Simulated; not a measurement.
# How the atoms sit in CdS

Hawleyite (CdS) in the cubic space group F4̄3m, with a = 5.757 Å. This is the relaxed structure, by LDA.

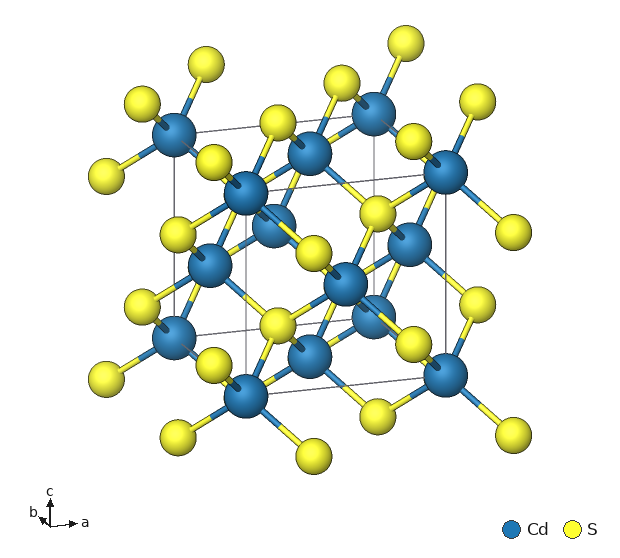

Thin lines mark the conventional cell. Atoms beyond the cell are drawn where they complete the neighbours of those inside.

**How many S atoms surround each Cd, and how are they arranged?** Four S, at the corners of a regular tetrahedron, 2.49 Å away.

**And seen from S: to which atoms is it bound?** To four Cd.

**Which formula do these two numbers give?** Each Cd has 4 bonds to S and each S has 4 to Cd, so there is 4/4 = 1 S for each Cd: CdS.

Measured cost: 1.3 s on 4 threads of Arm Neoverse V2, shared host (cell relaxation, LDA, CdS, 2 atoms, k-mesh 8×8×8, cutoff 420 eV).
